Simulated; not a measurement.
# YMn4Cu3O12: a series of runs

A sequence of runs on YMn4Cu3O12, in the order made. Open shells can settle in several states, so each run is read by itself.

Program: an electronic-structure code. Level of theory: DFT, PAW plane waves, r2scan+U. These are calculated values, not measurements.

1 further run of the same task is left out (for a known fault of the program). Runs told in other sessions of the task aren't counted.

**1. The starting structure**

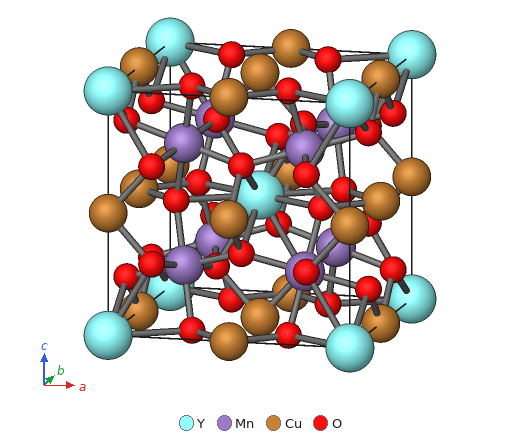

The starting structure, seen slightly off an axis (yttrium teal, manganese light purple, copper orange, oxygen red). Atoms on the faces are drawn again on the opposite ones. The cell drawn here is the conventional one.

Coordinates:

```
Y Mn Cu O
1.0
    -3.62690    3.62690    3.62690
     3.62690   -3.62690    3.62690
     3.62690    3.62690   -3.62690
Y Mn Cu O
1 4 3 12
Direct
  0.00000 0.00000 0.00000
  0.50000 0.50000 0.50000
  0.00000 0.00000 0.50000
  0.50000 0.00000 0.00000
  0.00000 0.50000 0.00000
  0.00000 0.50000 0.50000
  0.50000 0.00000 0.50000
  0.50000 0.50000 0.00000
  0.17990 0.30050 0.48040
  0.82010 0.69950 0.51960
  0.82010 0.30050 0.12060
  0.17990 0.69950 0.87940
  0.48040 0.17990 0.30050
  0.51960 0.82010 0.69950
  0.12060 0.82010 0.30050
  0.87940 0.17990 0.69950
  0.30050 0.48040 0.17990
  0.69950 0.51960 0.82010
  0.30050 0.12060 0.82010
  0.69950 0.87940 0.17990
```

**2. A run**

File input.yaml:

```yaml
crystal:
  lattice:
    - [-3.6269, 3.6269, 3.6269]
    - [3.6269, -3.6269, 3.6269]
    - [3.6269, 3.6269, -3.6269]
  atoms:
    - { symbol: "Y", position: [0.0, 0.0, 0.0] }
    - { symbol: Mn, position: [0.5, 0.5, 0.5], spin: 4.5 }
    - { symbol: Mn, position: [0.0, 0.0, 0.5], spin: 4.5 }
    - { symbol: Mn, position: [0.5, 0.0, 0.0], spin: 4.5 }
    - { symbol: Mn, position: [0.0, 0.5, 0.0], spin: 4.5 }
    - { symbol: Cu, position: [0.0, 0.5, 0.5] }
    - { symbol: Cu, position: [0.5, 0.0, 0.5] }
    - { symbol: Cu, position: [0.5, 0.5, 0.0] }
    - { symbol: O, position: [0.1799, 0.3005, 0.4804] }
    - { symbol: O, position: [0.8201, 0.6995, 0.5196] }
    - { symbol: O, position: [0.8201, 0.3005, 0.1206] }
    - { symbol: O, position: [0.1799, 0.6995, 0.8794] }
    - { symbol: O, position: [0.4804, 0.1799, 0.3005] }
    - { symbol: O, position: [0.5196, 0.8201, 0.6995] }
    - { symbol: O, position: [0.1206, 0.8201, 0.3005] }
    - { symbol: O, position: [0.8794, 0.1799, 0.6995] }
    - { symbol: O, position: [0.3005, 0.4804, 0.1799] }
    - { symbol: O, position: [0.6995, 0.5196, 0.8201] }
    - { symbol: O, position: [0.3005, 0.1206, 0.8201] }
    - { symbol: O, position: [0.6995, 0.8794, 0.1799] }
  symmetry: { tolerance: 0.0003 }
hamiltonian:
  xc: r2scan
  pseudopotentials: { kind: paw, paw: { folder: soft_1 } }
  hubbard: { sites: [{ species: Mn, l: d, u_eff: 2.7 }] }
basis:
  ecutwfc: 500
magnetization:
  spin_polarized: true
scf:
  occupations: { method: fermi_dirac, width: 0.05 }
kpoints:
  mp_grid: { grid: [5, 5, 5], shift: [0, 0, 0] }
output:
  forces: true
  stress: true
  eigenvalues: true
```

Command:

```bash
$ dft run input.yaml --threads 6 --pin off --max-ram 14336MiB --backend cpu --events-out ev --progress --plain --runs-dir out
```

What it wrote, cut to the lines that bear on the results:

```text
Warning: RAYON_NUM_THREADS=6 ignored (pool sized by the plan → 6); use --threads N
Y: projections on atomic orbitals take those of the free atom [Ar 3d10] 4s2 4p6 4d1 5s2, of charge +0.00 (hamiltonian.pseudopotentials.projection_atoms); the dataset's partial waves leave at most 3.7e-6 of an orbital's norm unspanned inside its sphere
Mn: projections on atomic orbitals take those of the free atom [Ne] 3s2 3p6 3d5 4s2, of charge +0.00 (hamiltonian.pseudopotentials.projection_atoms); the dataset's partial waves leave at most 9.1e-7 of an orbital's norm unspanned inside its sphere
Cu: projections on atomic orbitals take those of the free atom [Ne] 3s2 3p6 3d10 4s1, of charge +0.00 (hamiltonian.pseudopotentials.projection_atoms); the dataset's partial waves leave at most 2.0e-6 of an orbital's norm unspanned inside its sphere
O: projections on atomic orbitals take those of the free atom [He] 2s2 2p4, of charge +0.00 (hamiltonian.pseudopotentials.projection_atoms); the dataset's partial waves leave at most 1.9e-8 of an orbital's norm unspanned inside its sphere
[...]
Pseudopotentials: kind: paw
Pseudopotential: Y, paw, valence charge 11, recommended cutoff 500 eV (meta_gga), <dir>
Pseudopotential: Mn, paw, valence charge 15, recommended cutoff 500 eV (meta_gga), <dir>
Pseudopotential: Cu, paw, valence charge 19, recommended cutoff 500 eV (meta_gga), <dir>
Pseudopotential: O, paw, valence charge 6, recommended cutoff 500 eV (meta_gga), <dir>
[...]
SCF iter  29: F=-46192.920981 eV  HF=-46192.920981 eV  |F-HF|=3.58e-8  |Δ(HF+E_count)|=   8.47e-8  Δρ=2.80e-6 (↑2.80e-6 ↓2.10e-6)  dr2=1.99e-8  dr2_τ=2.29e-10  dr2_m=1.24e-9  M=10.000 μB ∫|m|=17.628 μB  ethr=2.96e-11  ⟨swp⟩=3.0  Hψ=7385  notcnv=0
[...]
this state was not tested for a lower state beside it, because the mixer in use, unlike msr1, does not test its closes by its own steps (another_mixer; see scf.mixing.algorithm and scf.lower_state_search)
SCF converged after 29 iterations
Magnetization: 10.0001 μB (105.0000 up, 95.0000 down)
Absolute magnetization: 17.6348 μB (∫|ρ↑−ρ↓|, with the PAW one-centre terms)
Spin contamination: 3.2680 ħ² per cell (⟨S²⟩ above its minimum at these occupations)
[...]
Free energy (F): -46192.920981 eV
[...]
E sigma→0 (E₀):  -46192.908518 eV
Entropy (-TS):   -0.024926 eV (-1.246 meV/atom)
Fermi energy:    12.173009 eV
[...]
--- Forces (eV/Å), atoms counted from 1 ---
  atom   1  Y     -0.00000000     0.00000000    -0.00000000
  atom   2  Mn     0.00000000    -0.00000000     0.00000000
  atom   3  Mn     0.00000000    -0.00000000     0.00000000
  atom   4  Mn     0.00000000    -0.00000000     0.00000000
  atom   5  Mn     0.00000000    -0.00000000     0.00000000
  atom   6  Cu     0.00000000    -0.00000000    -0.00000000
  atom   7  Cu     0.00000000     0.00000000     0.00000000
  atom   8  Cu     0.00000000    -0.00000000    -0.00000000
[...]
--- Stress (GPa, compression-positive) ---
        1.464738      -0.000000       0.000000
       -0.000000       1.464738      -0.000000
        0.000000      -0.000000       1.464738
  P = ⅓ Tr σ = 1.4647 GPa (14.647 kbar)
--- Band table (eV; the first three rows and the last of 22) ---
[...]
Occupation matrices written to <dir>
```

Run time: 16 s. Hardware: 6 threads of AMD EPYC 9R45 (Zen 5), shared host; peak memory 2.2 GiB.

**3. A run**

input.yaml, as its differences from that of step 2:

```diff
@@ -9,4 +9,4 @@
     - { symbol: Mn, position: [0.0, 0.0, 0.5], spin: 4.5 }
-    - { symbol: Mn, position: [0.5, 0.0, 0.0], spin: 4.5 }
-    - { symbol: Mn, position: [0.0, 0.5, 0.0], spin: 4.5 }
+    - { symbol: Mn, position: [0.5, 0.0, 0.0], spin: -4.5 }
+    - { symbol: Mn, position: [0.0, 0.5, 0.0], spin: -4.5 }
     - { symbol: Cu, position: [0.0, 0.5, 0.5] }
```

Command:

```bash
$ dft run input.yaml --threads 6 --pin off --max-ram 14336MiB --backend cpu --events-out ev --progress --plain --runs-dir out
```

What it wrote, cut to the lines that bear on the results:

```text
Warning: RAYON_NUM_THREADS=6 ignored (pool sized by the plan → 6); use --threads N
Y: projections on atomic orbitals take those of the free atom [Ar 3d10] 4s2 4p6 4d1 5s2, of charge +0.00 (hamiltonian.pseudopotentials.projection_atoms); the dataset's partial waves leave at most 3.7e-6 of an orbital's norm unspanned inside its sphere
Mn: projections on atomic orbitals take those of the free atom [Ne] 3s2 3p6 3d5 4s2, of charge +0.00 (hamiltonian.pseudopotentials.projection_atoms); the dataset's partial waves leave at most 9.1e-7 of an orbital's norm unspanned inside its sphere
Cu: projections on atomic orbitals take those of the free atom [Ne] 3s2 3p6 3d10 4s1, of charge +0.00 (hamiltonian.pseudopotentials.projection_atoms); the dataset's partial waves leave at most 2.0e-6 of an orbital's norm unspanned inside its sphere
[...]
WARN: an SCF from ferromagnetic starting moments (0.00, -4.50, -4.50, -4.50, -4.50, 0.00, 0.00, 0.00, 0.00, 0.00, 0.00, 0.00, 0.00, 0.00, 0.00, 0.00, 0.00, 0.00, 0.00, 0.00 Bohr magnetons, atom by atom) was not made, by what the run has read of turns of its moments that order reads lower: [...]
SCF converged after 51 iterations
Magnetization: 0.0000 μB (100.0000 up, 100.0000 down)
Absolute magnetization: 14.6668 μB (∫|ρ↑−ρ↓|, with the PAW one-centre terms)
Spin contamination: 7.1422 ħ² per cell (⟨S²⟩ above its minimum at these occupations)
[...]
Free energy (F): -46191.650215 eV
[...]
E sigma→0 (E₀):  -46191.596273 eV
Entropy (-TS):   -0.107885 eV (-5.394 meV/atom)
Fermi energy:    12.526569 eV
[...]
--- Forces (eV/Å), atoms counted from 1 ---
  atom   1  Y      0.00000000     0.00000000     0.00000000
  atom   2  Mn     0.00000000     0.00000000     0.00000000
  atom   3  Mn     0.00000000     0.00000000     0.00000000
  atom   4  Mn    -0.00000000     0.00000000     0.00000000
  atom   5  Mn     0.00000000     0.00000000     0.00000000
  atom   6  Cu     0.00000000     0.00000000     0.00000000
  atom   7  Cu     0.00000000     0.00000000     0.00000000
  atom   8  Cu     0.00000000     0.00000000     0.00000000
[...]
--- Stress (GPa, compression-positive) ---
        0.483880      -0.000079       0.000000
       -0.000070      -0.034363       0.000000
        0.000000       0.000000       5.956080
  P = ⅓ Tr σ = 2.1352 GPa (21.352 kbar)
--- Band table (eV; the first three rows and the last of 78) ---
[...]
Occupation matrices written to <dir>
```

Caution: the run may have ended on a state that is not the lowest.

Run time: 75 s. Hardware: 6 threads of AMD EPYC 9R45 (Zen 5), shared host; peak memory 3.5 GiB.

(Continued in part 2 of 2.)
